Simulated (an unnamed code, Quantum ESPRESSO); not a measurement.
**BaTe (Fm-3m): what goes wrong in a phonon run**

Wanted: the program's answer to mistakes in the inputs for BaTe (Fm-3m).

Program: Quantum ESPRESSO 7.5. Level of theory: DFT PBE, scalar-relativistic, plane waves, SG15 norm-conserving pseudopotentials. Results are calculated unless marked as measured.

The database entry behind the starting cell differs from later determinations by our own check (about 2.5 % short), so it need not match the best structure at ambient conditions.

## Step 1: Starting point

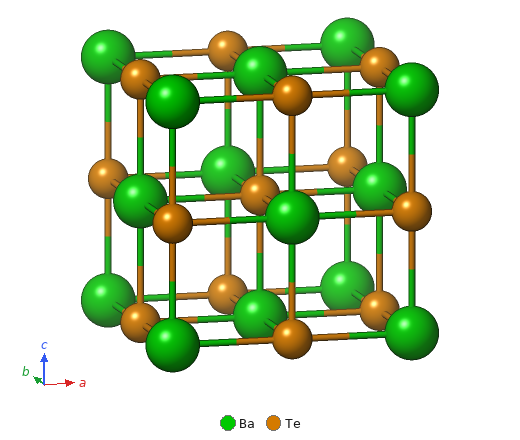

Start, viewed slightly off an axis; barium green, tellurium orange. This picture shows the conventional cell, with its axes. Some periodic images of atoms are drawn too.

As a file:

```
Ba Te
1.0
    -3.53073    0.00000    3.53073
     0.00000    3.53073    3.53073
    -3.53073    3.53073    0.00000
Ba Te
1 1
Direct
  0.00000 0.00000 0.00000
  0.50000 0.50000 0.50000
```

## Step 2: Self-consistent run for the response

Perturbation theory inherits every error of the wavefunctions, so the threshold is set near the limit of the arithmetic. With a gap, occupations are fixed, which also allows the response to an electric field.

File scf.in:

```
 &control
    calculation='scf',
    prefix='x',
    outdir='./tmp',
    pseudo_dir='./pseudo',
    tprnfor=.true.,
    tstress=.true.,
 /
 &system
    ibrav=2,
    celldm(1)=13.34421366,
    nat=2,
    ntyp=2,
    ecutwfc=60.0,
    occupations='fixed',
    nbnd=15,
 /
 &electrons
    conv_thr=1.0d-12,
    mixing_beta=0.7,
    electron_maxstep=100,
 /
ATOMIC_SPECIES
 Ba    137.3270  Ba.upf
 Te    127.6000  Te.upf
ATOMIC_POSITIONS crystal
 Ba     0.000000000   0.000000000   0.000000000
 Te     0.500000000   0.500000000   0.500000000
K_POINTS automatic
 6 6 6 0 0 0
```

The run is started by

```bash
$ OMP_NUM_THREADS=1 mpirun -n 2 pw.x -nk 2 -in scf.in > scf.out
```

Log:

```text
[banners, grids, parts of the stress and lines that vanish by symmetry left out]
Program PWSCF v.7.5
     bravais-lattice index     =            2
     lattice parameter (alat)  =      13.3442  a.u.
[...]
kinetic-energy cutoff     =      60.0000  Ry
     charge density cutoff     =     240.0000  Ry
     scf convergence threshold =      1.0E-12
[...]
Exchange-correlation= PBE
                           (   1   4   3   4   0   0   0)
[...]
48 Sym. Ops., with inversion, found
[...]
number of k points=    16
[...]
End of self-consistent calculation
[...]
highest occupied, lowest unoccupied level (ev):     6.4617    8.1140
!    total energy              =    -226.51297152 Ry
[...]
convergence has been achieved in  10 iterations
[...]
atom    1 type  1   force =     0.00000000    0.00000000    0.00000000
     atom    2 type  2   force =     0.00000000   -0.00000000    0.00000000
     Total force =     0.000000     Total SCF correction =     0.000000
[...]
total   stress  (Ry/bohr**3)                   (kbar)     P=        0.19
[...]
XML data file, charge density, pseudopotentials, collected wavefunctions

   JOB DONE.
```

Run time: 34 s. Hardware: 2 MPI ranks of Arm Neoverse N1, shared host.

Read from the output:

| Property | Result |
| --- | --- |
| volume per atom | 44.01 Å³ |
| pressure | 0.019 GPa |
| gap on the k-mesh | 1.652 eV |

The cell stands at 0.019 GPa, close enough for phonons.

## Step 3: Linear response at Γ

At q = 0 one unit cell holds all displacements; symmetry groups them into irreducible representations that are solved one by one. The response to a field gives ε∞ and the Born charges, which polar modes need.

File ph.in:

```
phonons
 &inputph
    prefix='x',
    outdir='./tmp',
    fildyn='g.dyn',
    tr2_ph=1.0d-18,
    epsil=.true.,
 /
0.000000000 0.000000000 0.000000000
```

The run is started by

```bash
$ OMP_NUM_THREADS=1 mpirun -n 2 ph.x -nk 2 -in ph.in > ph.out
```

Log:

```text
[banners, grids, parts of the stress and lines that vanish by symmetry left out]
[banner, memory and clock lines left out]
Program PHONON v.7.5

     ./tmp/x.save/

     IMPORTANT: XC functional enforced from input :
     Exchange-correlation= PBE
                           (   1   4   3   4   0   0   0)
     Any further DFT definition will be discarded
     Please, verify this is what you really want

     G-vector sticks info

     Reading collected, re-writing distributed wavefunctions in ./tmp/

     Number and degeneracy of irreps per q-point
       N         xq(1)         xq(2)         xq(3)   N irreps
       1   0.000000000   0.000000000   0.000000000       2
        3   3

     Calculation of q =    0.0000000   0.0000000   0.0000000

     phonons

     bravais-lattice index     =            2
     lattice parameter (alat)  =      13.3442  a.u.
     unit-cell volume          =     594.0445 (a.u.)^3
     number of atoms/cell      =            2
     number of atomic types    =            2
     kinetic-energy cut-off    =      60.0000  Ry
     charge density cut-off    =     240.0000  Ry
     convergence threshold     =      1.0E-18
     beta                      =       0.7000
     number of iterations used =            4
     Exchange-correlation= PBE
                           (   1   4   3   4   0   0   0)

     celldm(1)=   13.34421  celldm(2)=    0.00000  celldm(3)=    0.00000
     celldm(4)=    0.00000  celldm(5)=    0.00000  celldm(6)=    0.00000

     crystal axes: (cart. coord. in units of alat)
               a(1) = ( -0.5000  0.0000  0.5000 )
               a(2) = (  0.0000  0.5000  0.5000 )
               a(3) = ( -0.5000  0.5000  0.0000 )

     reciprocal axes: (cart. coord. in units 2 pi/alat)
               b(1) = ( -1.0000 -1.0000  1.0000 )
               b(2) = (  1.0000  1.0000  1.0000 )
               b(3) = ( -1.0000  1.0000 -1.0000 )

     Atoms inside the unit cell:

     Cartesian axes

     site n.  atom      mass           positions (alat units)
        1  Ba    137.3270   tau(    1) = (    0.00000    0.00000    0.00000  )
        2  Te    127.6000   tau(    2) = (   -0.50000    0.50000    0.50000  )

     Computing dynamical matrix for
                    q = (   0.0000000   0.0000000   0.0000000 )

     49 Sym.Ops. (with q -> -q+G )

     G cutoff = 1082.5239  (  37309 G-vectors)     FFT grid: ( 48, 48, 48)
     number of k points=    16
                       cart. coord. in units 2pi/alat
        k(    1) = (   0.0000000   0.0000000   0.0000000), wk =   0.0092593
        k(    2) = (  -0.1666667   0.1666667  -0.1666667), wk =   0.0740741
        k(    3) = (  -0.3333333   0.3333333  -0.3333333), wk =   0.0740741
        [... further k-points left out ...]

     PseudoPot. # 1 for Ba read from file:
     ./pseudo/Ba.upf
     Pseudo is Norm-conserving, Zval = 10.0
     Using radial grid of  602 points,  8 beta functions with:
                l(1) =   0
                l(2) =   0
                l(3) =   1
                l(4) =   1
                l(5) =   2
                l(6) =   2
                l(7) =   3
                l(8) =   3

     PseudoPot. # 2 for Te read from file:
     ./pseudo/Te.upf
     Pseudo is Norm-conserving, Zval = 16.0
     Using radial grid of  602 points,  6 beta functions with:
                l(1) =   0
                l(2) =   0
                l(3) =   1
                l(4) =   1
                l(5) =   2
                l(6) =   2

     Mode symmetry, O_h (m-3m)  point group:

     Electric field:
     Dielectric constant
     Born effective charges as d Force / d E

     Atomic displacements:
     There are    2 irreducible representations

     Representation     1      3 modes -  To be done

     Representation     2      3 modes -  To be done

     Alpha used in Ewald sum =   2.3000

     Electric Fields Calculation

      thresh= 1.000E-02 alpha_mix =  0.700 |ddv_scf|^2 =  1.280E-07

      thresh= 3.578E-05 alpha_mix =  0.700 |ddv_scf|^2 =  2.766E-08

      thresh= 1.663E-05 alpha_mix =  0.700 |ddv_scf|^2 =  1.275E-09

      thresh= 3.571E-06 alpha_mix =  0.700 |ddv_scf|^2 =  1.284E-10

      thresh= 1.133E-06 alpha_mix =  0.700 |ddv_scf|^2 =  5.671E-12

      thresh= 2.381E-07 alpha_mix =  0.700 |ddv_scf|^2 =  1.527E-14

      thresh= 1.236E-08 alpha_mix =  0.700 |ddv_scf|^2 =  6.720E-16

      thresh= 2.592E-09 alpha_mix =  0.700 |ddv_scf|^2 =  4.136E-18

      thresh= 2.034E-10 alpha_mix =  0.700 |ddv_scf|^2 =  5.035E-19

     End of electric fields calculation

          Dielectric constant in cartesian axis

          (       5.983421499      -0.000000000      -0.000000000 )
          (      -0.000000000       5.983421499       0.000000000 )
          (      -0.000000000       0.000000000       5.983421499 )

          Effective charges (d Force / dE) in cartesian axis without acoustic sum rule applied (asr)

           atom    1  Ba    Mean Z*:        2.59006
      Ex  (        2.59006        0.00000       -0.00000 )
      Ey  (       -0.00000        2.59006       -0.00000 )
      Ez  (       -0.00000        0.00000        2.59006 )
           atom    2  Te    Mean Z*:       -2.60992
      Ex  (       -2.60992       -0.00000       -0.00000 )
      Ey  (       -0.00000       -2.60992        0.00000 )
      Ez  (       -0.00000        0.00000       -2.60992 )

          Effective charges Sum: Mean:       -0.01985
             -0.01985       -0.00000       -0.00000
             -0.00000       -0.01985        0.00000
             -0.00000        0.00000       -0.01985

          Effective charges (d Force / dE) in cartesian axis with asr applied:
           atom    1  Ba    Mean Z*:        2.59999
      E*x (        2.59999        0.00000        0.00000 )
      E*y (        0.00000        2.59999       -0.00000 )
      E*z (        0.00000       -0.00000        2.59999 )
           atom    2  Te    Mean Z*:       -2.59999
      E*x (       -2.59999       -0.00000       -0.00000 )
      E*y (       -0.00000       -2.59999        0.00000 )
      E*z (       -0.00000        0.00000       -2.59999 )

     Representation #   1 modes #   1   2   3

     Self-consistent Calculation

      thresh= 1.000E-02 alpha_mix =  0.700 |ddv_scf|^2 =  2.000E-06

      thresh= 1.414E-04 alpha_mix =  0.700 |ddv_scf|^2 =  8.304E-07

      thresh= 9.113E-05 alpha_mix =  0.700 |ddv_scf|^2 =  6.128E-10

      thresh= 2.475E-06 alpha_mix =  0.700 |ddv_scf|^2 =  4.045E-11

      thresh= 6.360E-07 alpha_mix =  0.700 |ddv_scf|^2 =  4.845E-13

[...]
End of self-consistent calculation

     Convergence has been achieved

     Representation #   2 modes #   4   5   6

     Self-consistent Calculation

[...]
thresh= 2.141E-05 alpha_mix =  0.700 |ddv_scf|^2 =  3.894E-10

      thresh= 1.973E-06 alpha_mix =  0.700 |ddv_scf|^2 =  1.205E-11

      thresh= 3.472E-07 alpha_mix =  0.700 |ddv_scf|^2 =  1.430E-13

      thresh= 3.781E-08 alpha_mix =  0.700 |ddv_scf|^2 =  3.053E-15

      thresh= 5.525E-09 alpha_mix =  0.700 |ddv_scf|^2 =  5.488E-17

      thresh= 7.408E-10 alpha_mix =  0.700 |ddv_scf|^2 =  2.430E-18

      thresh= 1.559E-10 alpha_mix =  0.700 |ddv_scf|^2 =  4.231E-20

     End of self-consistent calculation

     Convergence has been achieved

     Number of q in the star =    1
     List of q in the star:
          1   0.000000000   0.000000000   0.000000000

          Dielectric constant in cartesian axis

          (       5.983421499      -0.000000000      -0.000000000 )
          (      -0.000000000       5.983421499       0.000000000 )
          (      -0.000000000       0.000000000       5.983421499 )

          Effective charges (d Force / dE) in cartesian axis without acoustic sum rule applied (asr)

           atom    1  Ba    Mean Z*:        2.59006
      Ex  (        2.59006        0.00000       -0.00000 )
      Ey  (       -0.00000        2.59006       -0.00000 )
      Ez  (       -0.00000        0.00000        2.59006 )
           atom    2  Te    Mean Z*:       -2.60992
      Ex  (       -2.60992       -0.00000       -0.00000 )
      Ey  (       -0.00000       -2.60992        0.00000 )
      Ez  (       -0.00000        0.00000       -2.60992 )

          Effective charges Sum: Mean:       -0.01985
             -0.01985       -0.00000       -0.00000
             -0.00000       -0.01985        0.00000
             -0.00000        0.00000       -0.01985

          Effective charges (d Force / dE) in cartesian axis with asr applied:
           atom    1  Ba    Mean Z*:        2.59999
      E*x (        2.59999        0.00000        0.00000 )
      E*y (        0.00000        2.59999       -0.00000 )
      E*z (        0.00000       -0.00000        2.59999 )
           atom    2  Te    Mean Z*:       -2.59999
      E*x (       -2.59999       -0.00000       -0.00000 )
      E*y (       -0.00000       -2.59999        0.00000 )
      E*z (       -0.00000        0.00000       -2.59999 )

     Diagonalizing the dynamical matrix

     q = (    0.000000000   0.000000000   0.000000000 )

 **************************************************************************
     freq (    1) =      -0.294280 [THz] =      -9.816115 [cm-1]
     freq (    2) =      -0.294280 [THz] =      -9.816115 [cm-1]
     freq (    3) =      -0.294280 [THz] =      -9.816115 [cm-1]
     freq (    4) =       2.629974 [THz] =      87.726481 [cm-1]
     freq (    5) =       2.629974 [THz] =      87.726481 [cm-1]
     freq (    6) =       2.629974 [THz] =      87.726481 [cm-1]
 **************************************************************************

     Mode symmetry, O_h (m-3m)  point group:

     freq (   1-   3) =         -9.8  [cm-1]   --> T_1u G_15  G_4- I
     freq (   4-   6) =         87.7  [cm-1]   --> T_1u G_15  G_4- I
```

Elapsed: 12 min, on 2 MPI ranks.

Numbers from this step:

```
miss of the charge sum rule                                       : 0.01986 e
largest acoustic frequency at the zone centre before the sum rule : -9.82 cm⁻¹
highest optical zone-centre mode (no LO-TO term)                  : 87.73 cm⁻¹
lowest optical zone-centre mode                                   : 87.73 cm⁻¹
mean high-frequency dielectric constant                           : 5.983
largest Born charge in size (third of the trace)                  : 2.610 e
```

Born charge (rows field, columns displacement), before the sum rule (e), principal values of the symmetric part by kind of site:

| atom | atoms with these values | low | middle | high | mean |
| --- | --- | --- | --- | --- | --- |
| Ba1 | 1 | 2.59 | 2.59 | 2.59 | 2.59 |
| Te2 | 1 | -2.61 | -2.61 | -2.61 | -2.61 |

In full for Ba1:

```
2.59 0.00 0.00
0.00 2.59 0.00
0.00 0.00 2.59
```

High-frequency dielectric tensor:

```
5.98 0.00 0.00
0.00 5.98 0.00
0.00 0.00 5.98
```

The acoustic modes at Γ come out as far as 9.8 cm⁻¹ from zero, where they should vanish, a small numerical error; the Born charges miss their sum rule by 0.020 e, which is good.

## Step 4: Ground state: a cutoff typed in eV

A fault is put into the input on purpose.

Edit scf.in of step 2 so:

```diff
@@ -13,3 +13,3 @@
     ntyp=2,
-    ecutwfc=60.0,
+    ecutwfc=816,
     occupations='fixed',
@@ -18,5 +18,5 @@
  &electrons
-    conv_thr=1.0d-12,
+    conv_thr=1.0d-10,
     mixing_beta=0.7,
-    electron_maxstep=100,
+    electron_maxstep=60,
  /
```

The run is started by

```bash
$ OMP_NUM_THREADS=1 mpirun -n 2 pw.x -nk 2 -in scf.in > scf.out
```

Log:

```text
[banners, grids, parts of the stress and lines that vanish by symmetry left out]
[banner, memory and clock lines left out]
Program PWSCF v.7.5

     G-vector sticks info

     bravais-lattice index     =            2
     lattice parameter (alat)  =      13.3442  a.u.
     unit-cell volume          =     594.0445 (a.u.)^3
     number of atoms/cell      =            2
     number of atomic types    =            2
     number of electrons       =        26.00
     number of Kohn-Sham states=           15
     kinetic-energy cutoff     =     816.0000  Ry
     charge density cutoff     =    3264.0000  Ry
     scf convergence threshold =      1.0E-10
     mixing beta               =       0.7000
     number of iterations used =            8  plain     mixing
     Exchange-correlation= PBE
                           (   1   4   3   4   0   0   0)

     celldm(1)=  13.344214  celldm(2)=   0.000000  celldm(3)=   0.000000
     celldm(4)=   0.000000  celldm(5)=   0.000000  celldm(6)=   0.000000

     crystal axes: (cart. coord. in units of alat)
               a(1) = (  -0.500000   0.000000   0.500000 )
               a(2) = (   0.000000   0.500000   0.500000 )
               a(3) = (  -0.500000   0.500000   0.000000 )

     reciprocal axes: (cart. coord. in units 2 pi/alat)
               b(1) = ( -1.000000 -1.000000  1.000000 )
               b(2) = (  1.000000  1.000000  1.000000 )
               b(3) = ( -1.000000  1.000000 -1.000000 )

     PseudoPot. # 1 for Ba read from file:
     ./pseudo/Ba.upf
     Pseudo is Norm-conserving, Zval = 10.0

     PseudoPot. # 2 for Te read from file:
     ./pseudo/Te.upf
     Pseudo is Norm-conserving, Zval = 16.0

     atomic species   valence    mass     pseudopotential
     Ba               10.00   137.32700     Ba( 1.00)
     Te               16.00   127.60000     Te( 1.00)

     48 Sym. Ops., with inversion, found

   Cartesian axes

     site n.     atom                  positions (alat units)
         1        Ba     tau(   1) = (   0.0000000   0.0000000   0.0000000  )
         2        Te     tau(   2) = (  -0.5000000   0.5000000   0.5000000  )

     number of k points=    16
                       cart. coord. in units 2pi/alat
        k(    1) = (   0.0000000   0.0000000   0.0000000), wk =   0.0092593
        k(    2) = (  -0.1666667   0.1666667  -0.1666667), wk =   0.0740741
        k(    3) = (  -0.3333333   0.3333333  -0.3333333), wk =   0.0740741
        [... further k-points left out ...]

     Dense  grid:  1869897 G-vectors     FFT dimensions: ( 180, 180, 180)

     Initial potential from superposition of free atoms

     starting charge      25.5694, renormalised to      26.0000
     Starting wfcs are random

     per-process dynamical memory:  1521.1 Mb

     Self-consistent Calculation

     iteration #  1     ecut=   816.00 Ry     beta= 0.70
     Davidson diagonalization with overlap
```

The job ended after 90 s (2 MPI ranks).

The run was cut off at its time limit.

The fault: a cutoff typed in eV.

pw.x reads Rydberg, so the basis is 13.6 times higher in energy and about 50 times larger than meant.

## Step 5: Zone-centre response: too few response iterations

A fault is put into the input on purpose.

It starts from a fresh copy of the ground state of step 2.

File ph.in:

```
phonons
 &inputph
    prefix='x',
    outdir='./tmp',
    fildyn='b.dyn',
    tr2_ph=1.0d-18,
    epsil=.true.,
    niter_ph=3,
 /
0.000000000 0.000000000 0.000000000
```

The run is started by

```bash
$ OMP_NUM_THREADS=1 mpirun -n 2 ph.x -nk 2 -in ph.in > ph.out
```

Log:

```text
[banners, grids, parts of the stress and lines that vanish by symmetry left out]
[banner, memory and clock lines left out]
Program PHONON v.7.5

[...]
Exchange-correlation= PBE
                           (   1   4   3   4   0   0   0)
[...]
kinetic-energy cut-off    =      60.0000  Ry
     charge density cut-off    =     240.0000  Ry
     convergence threshold     =      1.0E-18
[...]
Exchange-correlation= PBE
                           (   1   4   3   4   0   0   0)
[...]
q = (   0.0000000   0.0000000   0.0000000 )
     49 Sym.Ops. (with q -> -q+G )
     G cutoff = 1082.5239  (  37309 G-vectors)     FFT grid: ( 48, 48, 48)
     number of k points=    16
[...]
Mode symmetry, O_h (m-3m)  point group:
[...]
Dielectric constant
[...]
End of electric fields calculation
```

It took 1.8 min on 2 MPI ranks.

The run ended with an error.

The fault: too few response iterations.

The loop was cut before tr2_ph was met; niter_ph has to be raised, or the run recovered.

## Step 6: Results

```json
{"A cutoff typed in eV (pw.x)": "cut off at the time limit", "Too few response iterations (ph.x)": "stopped with an error"}
```

What this shows: With too few response iterations the run ends without a converged result. With a cutoff typed in eV the run met its time limit without a result.

[Host names and launcher messages were left out of these logs when they were recorded.]

[Logs are printed without paths, hosts, clocks, repeated set-up lines and the standing remarks that a program may print on its own settings, such as how far it seeks lower states.]

[Hosts, paths, dates, database ids (printed as entryN), source tags and the programs' standing remarks are cut or masked in the printed files.]
